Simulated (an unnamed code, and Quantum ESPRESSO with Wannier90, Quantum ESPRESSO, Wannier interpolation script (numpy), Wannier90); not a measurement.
**Do two codes agree on the Hall response of MnV?**

Aim: run one cell of MnV through two programs and see how far the Hall conductivities agree.

Calculated with the unnamed code, and Quantum ESPRESSO with Wannier90; PBE, plane waves, spinors with spin–orbit coupling; Wannier interpolation.

### 1. The starting structure

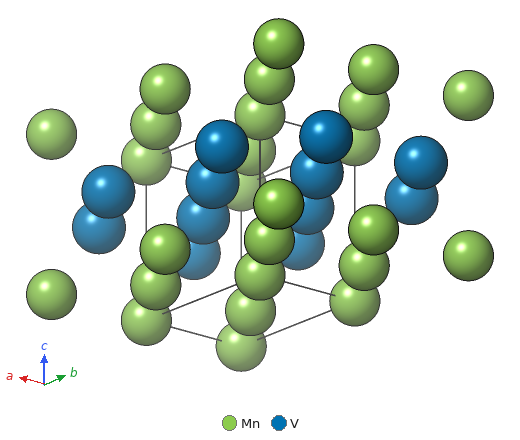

Start, viewed from a free direction; manganese green, vanadium blue. 2×2×1 cells are drawn. This picture shows the conventional cell, with its axes. Some periodic images of atoms are drawn too.

The cell is taken from the Materials Project. The cell comes from a database of computed structures and need not be a phase that has been made.

### 2. SCF on spinors, the unnamed code

Anomalous and spin Hall currents need spin–orbit coupling here, so the states are spinors from the start. The run fixes the density and the energy scale for the windows of the Wannier step. With the coupling on, the direction of the moments lowers the symmetry and decides which components may be finite. A path through the zone is solved too, as a test for the model.

Starting order: parallel moments, majority spin along (0.00, 0.00, 1.00).

The input, input.yaml:

```yaml
crystal:
  lattice:
    - [1.439118, -2.083578, 0.0]
    - [1.439118, 2.083578, 0.0]
    - [0.0, 0.0, 3.969126]
  atoms:
    - { symbol: Mn, position: [0.0, 0.0, 0.0], spin: 3.5, spin_axis: [0.0, 0.0, 1.0] }
    - { symbol: V, position: [0.5, 0.5, 0.5] }
kpoints:
  mp_grid: { grid: [9, 9, 5] }
  band_path:
    path:
      - [0.0, 0.0, 0.0]
      - [-0.5, 0.5, 0.0]
      - [-0.369265077, 0.630734923, 0.0]
      - [0.369265077, 0.369265077, 0.0]
      - [0.0, 0.0, 0.0]
      - [0.0, 0.0, 0.5]
    npoints: 15
scf:
  occupations: { method: fermi_dirac, width: 0.05 }
  n_extra_bands: 26
  max_iter: 120
hamiltonian:
  xc: pbe
  pseudopotentials: { kind: nc_fr }
magnetization:
  noncollinear: true
  spin_orbit: true
basis:
  ecutwfc: 1040.0
output:
  write_bands: true
  eigenvalues: true
checkpoint:
  write: ck
```

On the command line:

```console
$ dft run input.yaml --threads 2 --pin off --max-ram 6144MiB --backend cpu --events-out ev --progress --plain --runs-dir out
```

Numbers of over 12 decimals in the logs are rounded to 6 here.

Log:

```text
Warning: basis.ecutwfc = 1040 eV is below the records' recommended 1306.14654 eV, and the density's cutoff is lower with it unless basis.ecutrho_ratio is high enough to keep the records' density cutoff: compare with a run at a higher cutoff
scf.n_extra_bands = 26 over 28 filled bands (N_el = 28.0): the run solves 54 bands
Engine: dft, aarch64-unknown-linux-gnu
Pseudopotentials: kind: nc_fr
[...]
k-point 0: bands = [... 24 lower, 17.9914, 18.0908, 18.6096, 18.6358, 19.2922, 19.4860, 19.5031, 19.6455, ... 22 higher]
  k-point 1: bands = [... 24 lower, 18.1326, 18.1439, 18.4498, 18.4844, 18.9637, 19.0888, 19.2714, 19.4646, ... 22 higher]
  k-point 2: bands = [... 24 lower, 18.1199, 18.1838, 18.4397, 18.4613, 18.7057, 18.8406, 18.9626, 19.1040, ... 22 higher]
  k-point 74: bands = [... 24 lower, 17.7178, 17.8253, 18.8140, 18.9330, 19.5982, 19.6030, 20.2620, 20.3143, ... 22 higher]
[key lines of the parts left out:]
SCF converged after 29 iterations
Magnetization: |M| = 0.0904 μB,  M = (+0.0000, -0.0000, +0.0904) μB
Free energy (F): -4971.797507 eV
Fermi energy:    18.906317 eV
```

It took 97 s on 2 threads of Arm Neoverse V2, shared host; peak memory 0.68 GiB; 3.2 min of CPU time.

This step gave:

| Quantity | Value |
| --- | --- |
| Fermi energy | 18.91 eV |
| magnetization | 0.09043 μB |

The largest moment ends at 0.15 μB, far under the largest typed one.

The cutoff lies under the one recommended for these potentials, to save time; total energies need not be converged at it.

### 3. Wannier functions

The dense sums are done on a tight-binding model made from this coarse mesh. The frozen window covers the Fermi energy, where the model has to be best; the outer window reaches high to give the trial orbitals states to project on.

Trial orbitals: Mn 4s, Mn 4p, Mn 3d, V 4s, V 4p and V 3d (36 spinor functions). The windows are counted from the Fermi energy of the run before: outer to 47.7 eV above it, frozen to 3.0 eV.

input.yaml, the sections that differ from step 2:

```yaml
kpoints:
  mp_grid: { grid: [9, 9, 5] }
checkpoint:
  read: ck
  post_process_only: true
output:
  wannier:
    kmesh: [6, 6, 4]
    projections:
      - { species: Mn, l: s, shell: 4 }
      - { species: Mn, l: p, shell: 4 }
      - { species: Mn, l: d, shell: 3 }
      - { species: V, l: s, shell: 4 }
      - { species: V, l: p, shell: 4 }
      - { species: V, l: d, shell: 3 }
    seedname: w
    disentanglement:
      window: [11.04, 66.63]
      frozen_window: [11.04, 21.91]
      conv_tol: 1.0e-07
      mix: 0.5
    minimise: true
    conv_tol: 1.0e-05
    max_iter: 1500
    write_tb: true
    ahc: { kmesh: [18, 18, 12], sigma_tolerance_s_per_cm: 50.0 }
# crystal, scf, hamiltonian, magnetization, basis: as in step 2
```

Log:

```text
[...]
Mn: the file doesn't list 4p, so it is added from the neutral free atom
V: the file doesn't list 4p, so it is added from the neutral free atom
[...]
Crystal: 2 atoms, lattice volume = 23.803 Å³
Basis set: ecut = 1040 eV, 1821 PW (Γ)
Bands: 54, of which v1, the nominal top of the filled ones, is band 28 counted from 1 (27 counted from 0)
Symmetry: 4 space group operations + 4 with time reversal
[...]
WARN: <dir> 1046 periodic images of 976 elements of H(R) lie 4.88e-4 to 1.95e-3 Å beyond their element's nearest image, near the 9.77e-4 Å window within which an element is shared among its images; whether they share it moves the interpolated H(k) by 1.5e-2 eV (Frobenius norm, root mean square over the Brillouin zone); at the model's own mesh points H(k) does not change
[key lines of the parts left out:]
Magnetization: |M| = 0.0904 μB,  M = (+0.0000, -0.0000, +0.0904) μB
Free energy (F): -4971.797507 eV
Fermi energy:    18.906317 eV
```

Run time: 3.6 min. Hardware: 2 threads; peak memory 1.8 GiB.

This step gave:

| Quantity | Value |
| --- | --- |
| gauge-invariant spread | 23.56 Å² |
| total spread | 28.73 Å² |
| line searches of the spread | 40 |
| subspace iterations | 110 |
| mean miss of frozen states between mesh points | 0.003284 eV |

The run warns that some states missed the solver's threshold; the test on the path below shows whether that reached the model.

### 4. Berry-phase sums

Now the model is summed over the zone. Several meshes show the convergence; the finer ones use the symmetry of the state to skip equivalent points.

A script picks the subspace from the projections, lowers the spread by a short descent, and takes spin and orbital operators from the orthonormalised projections. Pairs of states closer than 0.02 eV are damped in the spin and orbital sums (the key broadening serves the optics alone). Meshes are rounded to multiples of the Wannier mesh, and the results are averaged over the point group, which imposes its zeros and equalities. The tops of the windows are set anew from the energies on the Wannier mesh. Vectors are given as (σ_yz, σ_zx, σ_xy). The axis is that of the majority spin, which the programs print as a positive magnetization (up less down electrons); the magnetic moment of electrons points against their spin, so papers that count along it give the other sign.

The input, berry.in:

```
seed = w
model = projections
fermi_energy = 18.90632
temperature = 300
threads = 2
electrons = 12
moments = 0.000 -0.000 0.152  0.000 0.000 -0.059
meshes = 18 18 12  36 36 24  54 54 36
reduce_mesh = true
outer_window = 11.04 65.54
frozen_window = 11.04 21.91
subspace_iterations = 15
spread_steps = 150
start = atomic
broadening = 0.1
plane = -0.5 -0.5 -0.0  1 0 0  0 1 0
plane_points = 61
node_window = 0.2
node_mesh = 14
tight_binding_limit = true
bands_file = bands.tsv
path = 0 0 0  -0.5 0.5 0  -0.36926508 0.63073492 0  0.36926508 0.36926508 0  0 0 0  0 0 0.5
check_window = 1.5
```

On the command line:

```console
$ python berry.py berry.in
```

Log:

```text
Wannier interpolation of Berry-phase quantities

 bands 88, functions 36, k-points 144 (6 6 4), neighbours 8
 states in the outer window: 60 to 71; frozen: 18 to 24
 subspace: Omega_I = 23.8912 A^2 after 15 iterations; least singular value of the projections 4.28e-02; spread descent 47 steps; share on the trial orbitals 0.9892
 total spread 38.5837 A^2
   n      centre (A)                     spread (A^2)
   1    0.0000    0.0000    0.0000     1.4484
   2    0.0000    0.0000    0.0000     1.4493
   3    0.0000    0.0000    0.0000     1.7304
   4    0.0000    0.0000    0.0000     1.7316
   5    0.0000    0.0000    0.0000     1.6732
   6    0.0000    0.0000    0.0000     1.6788
[...]
sums are averaged over 8 operations of the point group (4 with time reversal)
 Fermi level of the model for 12 electrons at 300 K: 18.9183 eV (+12 meV from the typed one)

 bands on the path within 1.5 eV of the Fermi level: miss against the run's own, r.m.s. 11.1 meV, largest 100 meV (1256 levels)
 model ready after 21 s

 anomalous Hall conductivity at the Fermi level (S/cm)
   mesh            T = 0: yz          zx          xy    |  T: yz          zx          xy       seconds   points summed
   18   18   12          0.0         0.0       294.8  |         0.0         0.0       148.3       4.9      3888
   36   36   24          0.0         0.0       -85.2  |         0.0         0.0        25.6       9.0      7488
   54   54   36          0.0         0.0        38.6  |         0.0         0.0        -3.4      21.6     18000
 mesh 18 18 12: spin Hall z:xy x:yz y:zx    -176.3    -113.3    -524.3; orbital    5985.9    3452.1    6371.5; Nernst   0.000   0.000   1.848
 mesh 36 36 24: spin Hall z:xy x:yz y:zx    -114.7    -223.4    -331.9; orbital    5905.8    3684.1    6426.3; Nernst   0.000   0.000   0.272
 mesh 54 54 36: spin Hall z:xy x:yz y:zx    -116.9    -187.6    -302.5; orbital    5898.2    3700.3    6442.7; Nernst   0.000   0.000  -0.116
 without the off-diagonal position elements, mesh 36 36 24, at T:         0.0         0.0        25.8
 largest part removed by the averaging on the shifted mesh 18 18 12 (noise of model and mesh): ahc 43, shc 50, ohc 449

 at the Fermi level, T = 300 K: states below 12.001, density of states 1.798 /eV a cell
 anomalous Nernst conductivity yz zx xy (A/(m K)):     0.000     0.000    -0.116
 plasma energies xx yy zz (eV):    5.793    6.353    6.106
 spin moment of the model (muB):    0.000    0.000    0.087
 orbital moment about the atoms (muB):   0.0000   0.0000   0.0054
 spin Hall conductivity ((hbar/e) S/cm); rows current, columns field
   x         0.0        0.0        0.0
             0.0        0.0     -187.6
             0.0      120.3        0.0
   y         0.0        0.0      263.6
             0.0        0.0        0.0
          -302.5        0.0        0.0
   z         0.0     -116.9        0.0
           128.3        0.0        0.0
             0.0        0.0        0.0
 orbital (atom-centred) Hall conductivity ((hbar/e) S/cm); rows current, columns field
   x         0.0        0.0        0.0
             0.0        0.0     3700.3
             0.0    -6448.3        0.0
   y         0.0        0.0    -6337.0
             0.0        0.0        0.0
          6442.7        0.0        0.0
   z         0.0     5898.2        0.0
         -5827.0        0.0        0.0
             0.0        0.0        0.0
[...]
curvature map on 61 x 61 points: largest |Omega| x y z (A^2)        0.0        0.0       84.6

 touching points of neighbouring bands within 0.2 eV: 25 found (8 s; the search isn't exhaustive)
    k (fractional)              lower band  E-EF (eV)  Chern number
  -0.4342   0.4278   0.0000        9       0.146 line or unresolved
   0.4278  -0.4342   0.0000        9       0.146 line or unresolved
   0.2814  -0.1681   0.5000       15       0.129 line or unresolved
  -0.1681   0.2814   0.5000       15       0.129 line or unresolved
  -0.0459   0.1359   0.0000       13      -0.055 line or unresolved
   0.1359  -0.0459   0.0000       13      -0.055 line or unresolved
  -0.1327   0.2188   0.3680       15       0.004 line or unresolved
   0.2188  -0.1327   0.3680       15       0.004 line or unresolved
   0.0400  -0.1327   0.0000       13      -0.076 line or unresolved
  -0.1327   0.0400   0.0000       13      -0.076 line or unresolved
  -0.1267   0.0290   0.0000       13      -0.113 line or unresolved
   0.0290  -0.1267   0.0000       13      -0.113 line or unresolved
   0.1416  -0.2351   0.5000       15      -0.037 line or unresolved
  -0.2351   0.1416   0.5000       15      -0.037 line or unresolved
   0.1033   0.1033  -0.0892       13      -0.121 line or unresolved
  -0.0539  -0.2102   0.0000       15       0.182 line or unresolved
  -0.2102  -0.0539   0.0000       15       0.182 line or unresolved
  -0.0537   0.0986   0.0000       12      -0.138 line or unresolved
   0.0986  -0.0537   0.0000       12      -0.138 line or unresolved
   0.1498   0.1475   0.0000       15      -0.174 line or unresolved
   0.0267  -0.1167   0.0000       12      -0.144 line or unresolved
  -0.1167   0.0268   0.0000       12      -0.144 line or unresolved
  -0.1033  -0.1033  -0.0892       13      -0.121 line or unresolved
  -0.1033  -0.1033   0.0892       13      -0.121 line or unresolved
   0.0000   0.0000   0.4565       15       0.083 line or unresolved

 done after 75 s
```

It took 75 s on 2 threads; peak memory 0.72 GiB; 2 min of CPU time.

The model follows the run's bands within 1.5 eV of the Fermi energy to 11 meV r.m.s. and 100 meV at worst, inside the 50 and 400 meV that were set as limits.

On the meshes from coarse to fine the Hall conductivity along the spin axis at 300 K reads 148, 26 and -3 S/cm. The value is small, and the last step changes it by about 29.

On the meshes from coarse to fine the spin Hall component z:xy at 300 K reads -176, -115 and -117 (hbar/e) S/cm. The last step changes it by about 2 %.

T = 300 K, mesh [54, 54, 36]. Anomalous Hall conductivity, xy against shift of the Fermi energy, zero at the neutral filling:

```
shift of the Fermi energy (eV)  anomalous Hall conductivity, xy (S/cm)
                          -1.4                                    49.7
                          -1.2                                    26.6
                          -1.0                                    -129
                          -0.8                                    16.3
                          -0.6                                   -35.7
                          -0.4                                    55.1
                          -0.2                                    63.6
                           0.0                                   -3.40
                           0.2                                   -86.8
                           0.4                                   -70.7
                           0.6                                    25.7
                           0.8                                    12.7
                           1.0                                     8.3
                           1.2                                    -151
                           1.4                                   -38.1
```

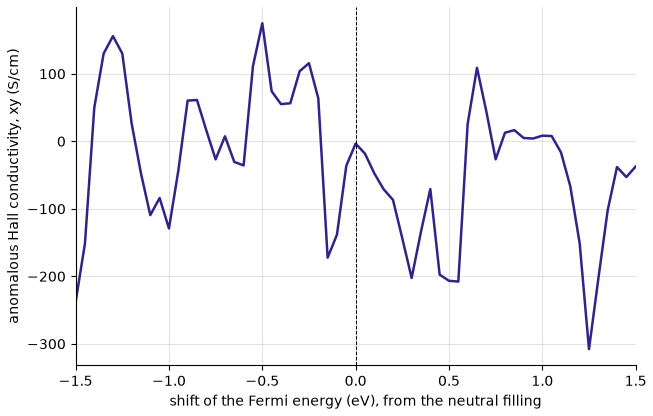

Anomalous Hall conductivity, xy, plotted against shift of the Fermi energy.

T = 300 K, mesh [54, 54, 36]. The spin Hall conductivity, z:xy by shift of the Fermi energy, zero at the neutral filling:

```
shift of the Fermi energy (eV)  spin Hall conductivity, z:xy ((hbar/e) S/cm)
                          -1.4                                          -215
                          -1.2                                          -277
                          -1.0                                          -185
                          -0.8                                         -93.6
                          -0.6                                          -113
                          -0.4                                          -250
                          -0.2                                          -299
                           0.0                                          -117
                           0.2                                         -88.2
                           0.4                                         -82.5
                           0.6                                         -24.6
                           0.8                                           -91
                           1.0                                         -34.2
                           1.2                                         -83.7
                           1.4                                          71.4
```

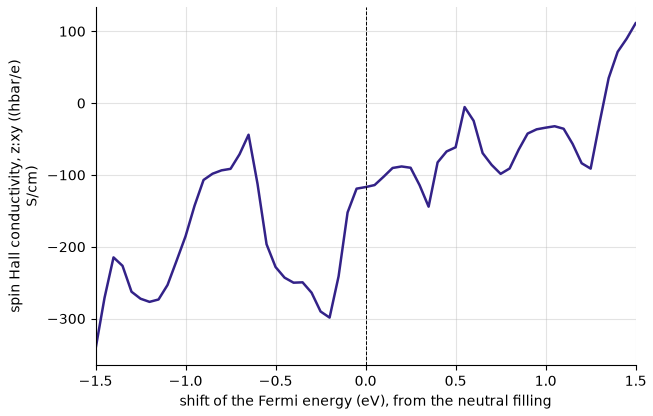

Spin Hall conductivity, z:xy against shift of the Fermi energy.

### 5. Self-consistent run, Quantum ESPRESSO

The second program starts from the same cell and the same pattern of moments (typed as fractions of the valence charge, somewhat larger).

Starting order: parallel moments, majority spin along (0.00, 0.00, 1.00).

The input, scf.in:

```
&control
  calculation = 'scf', prefix = 'w', outdir = './tmp', pseudo_dir = './pseudo'
/
&system
  ibrav = 0, nat = 2, ntyp = 2
  ecutwfc = 82
  occupations = 'smearing', smearing = 'fd', degauss = 0.003675
  nbnd = 55
  noncolin = .true., lspinorb = .true.
  starting_magnetization(1) = 0.350, angle1(1) = 0.0000, angle2(1) = 0.0000
/
&electrons
  conv_thr = 1e-09, mixing_beta = 0.4, mixing_mode = 'plain', electron_maxstep = 100
/
CELL_PARAMETERS angstrom
 1.43911800 -2.08357800 0.00000000
 1.43911800 2.08357800 0.00000000
 0.00000000 0.00000000 3.96912600
ATOMIC_SPECIES
 Mn 1.0 Mn.upf
 V 1.0 V.upf
ATOMIC_POSITIONS crystal
 Mn 0.00000000 0.00000000 0.00000000
 V 0.50000000 0.50000000 0.50000000
K_POINTS automatic
 9 9 5 0 0 0
```

On the command line:

```console
$ OMP_NUM_THREADS=1 mpirun -n 2 pw.x -nk 2 -in scf.in > scf.out
```

Log:

```text
[excerpt: banner, timings and solver notes left out]
Program PWSCF v.7.5 starts
     bravais-lattice index     =            0
     lattice parameter (alat)  =       4.7853  a.u.
     unit-cell volume          =     160.6304 (a.u.)^3
     number of atoms/cell      =            2
     number of atomic types    =            2
     number of electrons       =        28.00
     number of Kohn-Sham states=           55
[...]
Called by *egterg:
     Called by h_psi:
     General routines
     Parallel routines
=------------------------------------------------------------------------------=
   JOB DONE.
=------------------------------------------------------------------------------=
=------------------------------------------------------------------------------=
   JOB DONE.
=------------------------------------------------------------------------------=
[key lines of the parts left out:]
total magnetization       =     0.00     0.00     0.09 Bohr mag/cell
!    total energy              =    -365.42365506 Ry
the Fermi energy is    18.9067 ev
convergence has been achieved in  22 iterations
```

Read from the output:

```yaml
fermi_energy: 18.91 eV
magnetization: 0, 0, 0.09 μB
absolute_magnetization: 0.24 μB
```

The largest moment ends at 0.16 μB, far under the largest typed one.

### 6. Non-self-consistent run

This interface needs every point of a uniform mesh, without symmetry, and many empty states for the outer window.

The input, nscf.in:

```
&control
  calculation = 'nscf', prefix = 'w', outdir = './tmp', pseudo_dir = './pseudo', verbosity = 'low'
/
&system
  ibrav = 0, nat = 2, ntyp = 2
  ecutwfc = 82
  occupations = 'smearing', smearing = 'fd', degauss = 0.003675
  nbnd = 90
  noncolin = .true., lspinorb = .true.
  starting_magnetization(1) = 0.350, angle1(1) = 0.0000, angle2(1) = 0.0000
  nosym = .true., noinv = .true.
/
&electrons
  conv_thr = 1e-09, mixing_beta = 0.4, mixing_mode = 'plain', electron_maxstep = 100, diago_full_acc = .true.
/
CELL_PARAMETERS angstrom
 1.43911800 -2.08357800 0.00000000
 1.43911800 2.08357800 0.00000000
 0.00000000 0.00000000 3.96912600
ATOMIC_SPECIES
 Mn 1.0 Mn.upf
 V 1.0 V.upf
ATOMIC_POSITIONS crystal
 Mn 0.00000000 0.00000000 0.00000000
 V 0.50000000 0.50000000 0.50000000
K_POINTS crystal
144
 0.0000000000 0.0000000000 0.0000000000 0.00694444
 0.0000000000 0.0000000000 0.2500000000 0.00694444
 0.0000000000 0.0000000000 0.5000000000 0.00694444
 ... (the rest of the uniform mesh)
```

On the command line:

```console
$ OMP_NUM_THREADS=1 mpirun -n 2 pw.x -nk 2 -in nscf.in > nscf.out
```

Log:

```text
[excerpt: banner, timings and solver notes left out]
[banner, memory and clock lines left out]
     bravais-lattice index     =            0
     lattice parameter (alat)  =       4.7853  a.u.
     unit-cell volume          =     160.6304 (a.u.)^3
     number of atoms/cell      =            2
     number of atomic types    =            2
     number of electrons       =        28.00
     number of Kohn-Sham states=           90
     kinetic-energy cutoff     =      82.0000  Ry
     charge density cutoff     =     328.0000  Ry
[...]
new r_m :   0.3993 (alat units)  1.9109 (a.u.) for type    2
     The potential is recalculated from file :
     ./tmp/w.save/charge-density
     Starting wfcs are   40 randomized atomic wfcs +   50 random wfcs
     Band Structure Calculation
     End of band structure calculation
     Number of k-points >= 100: set verbosity='high' to print the bands.
     the Fermi energy is    18.9432 ev
     (compare with:    18.9067 eV, computed in scf)
     XML data file, pseudopotentials, collected wavefunctions
```

(Continued in part 2 of 2.)

[Logs and program files are shortened in this print: banners, set-up blocks, solver, clock and traceback lines can be left out without a mark of their own.]

[Logs are printed without paths, hosts, clocks, repeated set-up lines and the standing remarks that a program may print on its own settings, such as how far it seeks lower states.]

[Hosts, paths, dates, database ids (printed as entryN), source tags and the programs' standing remarks are cut or masked in the printed files.]

[Where a cell is said to come from a database of computed structures, the database is the Materials Project.]

[Lattice constants of own cells that a recipe calls measured were typed without a cited source.]
